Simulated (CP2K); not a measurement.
# C2H8Si (SMILES C[SiH2]C) at revPBE-D3(BJ)/TZV2P-MOLOPT-PBE-GTH (core potential)

What is the energy change on altering one bond length of C2H8Si at revPBE-D3(BJ)/TZV2P-MOLOPT-PBE-GTH (core potential)? 

The calculation is run with CP2K 2026.2.

**Measured values to compare with.**

NIST CCCBDB quotes, for the gas: dipole moment 0.75 D.

The runs below are set against these values where they give the same quantity.

### Step 1. The structure to begin with

C2H8Si has 11 atoms, charge 0, and is taken as a singlet. As SMILES, `C[SiH2]C`. The shape is that of a PBE0-D4/def2-TZVP optimisation.

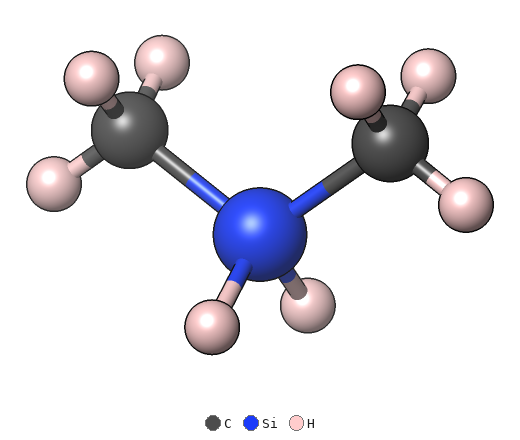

The structure, seen from a chosen angle (carbon dark grey, silicon blue, hydrogen pink).

### Step 2. The energy at revPBE-D3(BJ)/TZV2P-MOLOPT-PBE-GTH (core potential)

qs.inp

```
&GLOBAL
  PROJECT qs
  RUN_TYPE ENERGY
  PRINT_LEVEL MEDIUM
&END GLOBAL

&FORCE_EVAL
  METHOD Quickstep
  &DFT
    BASIS_SET_FILE_NAME BASIS_MOLOPT_UZH
    POTENTIAL_FILE_NAME POTENTIAL_UZH
    CHARGE 0
    MULTIPLICITY 1
    &QS
      METHOD GPW
      EPS_DEFAULT 1.0E-10
    &END QS
    &MGRID
      CUTOFF 400
      REL_CUTOFF 50
      NGRIDS 4
    &END MGRID
    &POISSON
      PERIODIC NONE
      POISSON_SOLVER MULTIPOLE
    &END POISSON
    &SCF
      SCF_GUESS ATOMIC
      EPS_SCF 1.0E-06
      MAX_SCF 50
      &OT ON
        MINIMIZER DIIS
        PRECONDITIONER FULL_SINGLE_INVERSE
      &END OT
      &OUTER_SCF
        EPS_SCF 1.0E-06
        MAX_SCF 5
      &END OUTER_SCF
    &END SCF
    &XC
      &XC_FUNCTIONAL
        &PBE
          PARAMETRIZATION REVPBE
        &END PBE
      &END XC_FUNCTIONAL
      &VDW_POTENTIAL
        POTENTIAL_TYPE PAIR_POTENTIAL
        &PAIR_POTENTIAL
          TYPE DFTD3(BJ)
          PARAMETER_FILE_NAME dftd3.dat
          REFERENCE_FUNCTIONAL revPBE
          R_CUTOFF 15
        &END PAIR_POTENTIAL
      &END VDW_POTENTIAL
    &END XC
    &PRINT
      &MOMENTS
        PERIODIC F
        REFERENCE COM
        MAX_MOMENT 1
      &END MOMENTS
      &MO_CUBES
        NLUMO 1
        NHOMO -1
        WRITE_CUBE F
      &END MO_CUBES
      &HIRSHFELD OFF
      &END HIRSHFELD
    &END PRINT
  &END DFT
  &SUBSYS
    &CELL
      ABC [angstrom] 11.1 10.2 10
      PERIODIC NONE
    &END CELL
    &COORD
      C     -1.050200     0.967200    -0.661200
      Si    -0.309200    -0.653200    -0.087600
      C      1.346600    -0.392300     0.745700
      H     -2.015800     0.806900    -1.146100
      H     -0.391700     1.464600    -1.377800
      H     -1.204900     1.644900     0.182100
      H     -0.139900    -1.564200    -1.256100
      H     -1.245100    -1.319300     0.863300
      H      2.058200     0.075200     0.060400
      H      1.772600    -1.342000     1.077400
      H      1.244800     0.255200     1.620300
    &END COORD
    &TOPOLOGY
      &CENTER_COORDINATES
      &END CENTER_COORDINATES
    &END TOPOLOGY
    &KIND C
      BASIS_SET TZV2P-MOLOPT-PBE-GTH-q4
      POTENTIAL GTH-PBE-q4
    &END KIND
    &KIND Si
      BASIS_SET TZV2P-MOLOPT-PBE-GTH-q4
      POTENTIAL GTH-PBE-q4
    &END KIND
    &KIND H
      BASIS_SET TZV2P-MOLOPT-PBE-GTH-q1
      POTENTIAL GTH-PBE-q1
    &END KIND
  &END SUBSYS
&END FORCE_EVAL
```

Started as:

```bash
OMP_NUM_THREADS=1 cp2k.psmp -i qs.inp > qs.out 2>&1
```

The program printed:

```text
CP2K| version string:                                       CP2K version 2026.2
[...]
 GLOBAL| Method name                                                        CP2K
[...]
 GLOBAL| Run type                                                         ENERGY
[...]
 DFT| Spin restricted Kohn-Sham (RKS) calculation                            RKS
 DFT| Multiplicity                                                             1
[...]
 DFT| Charge                                                                   0
[...]
 FUNCTIONAL| PBE:
[...]
 QS| Method:                                                                 GPW
[...]
 QS| Density cutoff [a.u.]:                                                200.0
[...]
 QS| Relative density cutoff [a.u.]:                                        25.0
[...]
                             - Atoms:                                         11
[...]
                             - Spherical basis functions:                    199
[...]
 Number of electrons:                                                         20
[...]
     1 OT DIIS     0.80E-01    1.6     0.10190011       -17.3903592591 -1.74E+01
[...]
    29 OT DIIS     0.80E-01    1.7     0.00000094       -20.1329947179 -3.79E-10
  *** SCF run converged in    29 steps ***
[...]
  Overlap energy of the core charge distribution:               0.00000180917919
  Self energy of the core charge distribution:                -48.17225560748502
  Core Hamiltonian energy:                                     14.62914831915967
  Hartree energy:                                              21.06487714236264
  Exchange-correlation energy:                                 -7.63712962772856
  Dispersion energy:                                           -0.01763675336142
  Total energy:                                               -20.13299471787349
[...]
                     Mulliken Population Analysis
 #  Atom  Element  Kind  Atomic population                           Net charge
       1     C        1          4.062099                             -0.062099
       2     Si       2          3.605018                              0.394982
       3     C        1          4.062230                             -0.062230
       4     H        3          0.995801                              0.004199
       5     H        3          1.010754                             -0.010754
       6     H        3          1.010847                             -0.010847
       7     H        3          1.117858                             -0.117858
       8     H        3          1.117891                             -0.117891
       9     H        3          1.010688                             -0.010688
      10     H        3          0.996043                              0.003957
      11     H        3          1.010770                             -0.010770
 # Total charge                             20.000000                  0.000000
[...]
 HOMO - LUMO gap [eV] :    7.752422
 ENERGY| Total FORCE_EVAL ( QS ) energy [hartree]            -20.132994717873494
[...]
```

Wall time 50 s (1 thread of Arm Neoverse V1, shared host); peak memory 0.87 GiB.

### Step 3. The distorted shape, same level

molecule.inp

```
&GLOBAL
  PROJECT_NAME molecule
  RUN_TYPE ENERGY
  PRINT_LEVEL MEDIUM
&END GLOBAL

&FORCE_EVAL
  METHOD QS
  &DFT
    BASIS_SET_FILE_NAME BASIS_MOLOPT_UZH
    POTENTIAL_FILE_NAME POTENTIAL_UZH
    CHARGE 0
    MULTIPLICITY 1
    &QS
      METHOD GPW
      EPS_DEFAULT 1.0E-10
    &END QS
    &MGRID
      CUTOFF 400
      REL_CUTOFF 50
      NGRIDS 4
    &END MGRID
    &POISSON
      PERIODIC NONE
      POISSON_SOLVER MULTIPOLE
    &END POISSON
    &SCF
      SCF_GUESS ATOMIC
      EPS_SCF 1.0E-06
      MAX_SCF 30
      &OT ON
        MINIMIZER DIIS
        PRECONDITIONER FULL_ALL
      &END OT
      &OUTER_SCF
        EPS_SCF 1.0E-06
        MAX_SCF 5
      &END OUTER_SCF
    &END SCF
    &XC
      &XC_FUNCTIONAL
        &PBE
          PARAMETRIZATION REVPBE
        &END PBE
      &END XC_FUNCTIONAL
      &VDW_POTENTIAL
        POTENTIAL_TYPE PAIR_POTENTIAL
        &PAIR_POTENTIAL
          TYPE DFTD3(BJ)
          PARAMETER_FILE_NAME dftd3.dat
          REFERENCE_FUNCTIONAL revPBE
          R_CUTOFF 15
        &END PAIR_POTENTIAL
      &END VDW_POTENTIAL
    &END XC
    &PRINT
      &MOMENTS
        PERIODIC F
        REFERENCE COM
        MAX_MOMENT 1
      &END MOMENTS
      &MO_CUBES
        NLUMO 3
        NHOMO -1
        WRITE_CUBE F
      &END MO_CUBES
      &HIRSHFELD OFF
      &END HIRSHFELD
    &END PRINT
  &END DFT
  &SUBSYS
    &CELL
      ABC [angstrom] 11.1 10.8 10
      PERIODIC NONE
    &END CELL
    &COORD
      C      4.478600     6.055760     4.217550
      Si     5.219600     4.435360     4.791150
      C      6.875400     4.696260     5.624450
      H      3.513000     5.895460     3.732650
      H      5.137100     6.553160     3.500950
      H      4.200135     7.275640     5.735517
      H      5.388900     3.524360     3.622650
      H      4.283700     3.769260     5.742050
      H      7.587000     5.163760     4.939150
      H      7.301400     3.746560     5.956150
      H      6.773600     5.343760     6.499050
    &END COORD
    &KIND C
      BASIS_SET TZV2P-MOLOPT-PBE-GTH-q4
      POTENTIAL GTH-PBE-q4
    &END KIND
    &KIND Si
      BASIS_SET TZV2P-MOLOPT-PBE-GTH-q4
      POTENTIAL GTH-PBE-q4
    &END KIND
    &KIND H
      BASIS_SET TZV2P-MOLOPT-PBE-GTH-q1
      POTENTIAL GTH-PBE-q1
    &END KIND
  &END SUBSYS
&END FORCE_EVAL
```

Started as:

```bash
OMP_NUM_THREADS=1 cp2k.psmp -i molecule.inp -o molecule.out
```

The program printed:

```text
CP2K| version string:                                       CP2K version 2026.2
[...]
 GLOBAL| Method name                                                        CP2K
[...]
 GLOBAL| Run type                                                         ENERGY
[...]
 DFT| Spin restricted Kohn-Sham (RKS) calculation                            RKS
 DFT| Multiplicity                                                             1
[...]
 DFT| Charge                                                                   0
[...]
 FUNCTIONAL| PBE:
[...]
 QS| Method:                                                                 GPW
[...]
 QS| Density cutoff [a.u.]:                                                200.0
[...]
 QS| Relative density cutoff [a.u.]:                                        25.0
[...]
                             - Atoms:                                         11
[...]
                             - Spherical basis functions:                    199
[...]
 Number of electrons:                                                         20
[...]
     1 OT DIIS     0.15E+00    1.7     0.11616976       -17.5818440260 -1.76E+01
[...]
     4 OT DIIS     0.15E+00    1.8     0.00000082       -20.0160138137 -2.38E-08
  *** SCF run converged in     4 steps ***
[...]
  Overlap energy of the core charge distribution:               0.00000151153017
  Self energy of the core charge distribution:                -48.17225560748502
  Core Hamiltonian energy:                                     14.27451662985679
  Hartree energy:                                              21.37131493210754
  Exchange-correlation energy:                                 -7.47083845822742
  Dispersion energy:                                           -0.01875282146301
  Total energy:                                               -20.01601381368094
[...]
                     Mulliken Population Analysis
 #  Atom  Element  Kind  Atomic population                           Net charge
       1     C        1          4.137574                             -0.137574
       2     Si       2          3.618740                              0.381260
       3     C        1          4.051251                             -0.051251
       4     H        3          0.969432                              0.030568
       5     H        3          0.984727                              0.015273
       6     H        3          0.999105                              0.000895
       7     H        3          1.113145                             -0.113145
       8     H        3          1.113193                             -0.113193
       9     H        3          1.012214                             -0.012214
      10     H        3          0.997156                              0.002844
      11     H        3          1.003464                             -0.003464
 # Total charge                             20.000000                 -0.000000
[...]
 HOMO - LUMO gap [eV] :    4.052820
 ENERGY| Total FORCE_EVAL ( QS ) energy [hartree]            -20.016013813680935
[...]
```

Run time: 64 s. Hardware: 1 thread of Arm Neoverse V1, shared host; peak memory 0.93 GiB.

### Step 4. Results

Level: revPBE-D3(BJ)/TZV2P-MOLOPT-PBE-GTH (core potential).

| quantity | value |
| --- | --- |
| first shape: total energy | -20.13299 Eh |
| first shape: dipole moment | 0.86 D |
| first shape: HOMO energy | -7.44 eV |
| first shape: LUMO energy | 0.32 eV |
| first shape: HOMO–LUMO gap | 7.75 eV |
| first shape: dispersion energy | -46.31 kJ/mol |
| distorted shape: total energy | -20.01601 Eh |
| distorted shape: dipole moment | 0.77 D |
| distorted shape: HOMO energy | -6.94 eV |
| distorted shape: LUMO energy | -2.89 eV |
| distorted shape: HOMO–LUMO gap | 4.05 eV |
| distorted shape: dispersion energy | -49.24 kJ/mol |
| energy change with the C1–H6 bond stretched from 1.093 to 1.967 Å | 3.183 eV |

What this shows: With the C1–H6 bond stretched from 1.093 to 1.967 Å the energy rises by 3.18 eV (307 kJ/mol). The first shape isn't relaxed at this level, so the change isn't measured from a minimum. A restricted reference can't describe the breaking bond well at this length. The measured dipole moment is 0.75 D (NIST CCCBDB); the computed value is 0.11 D (14 %) too high.
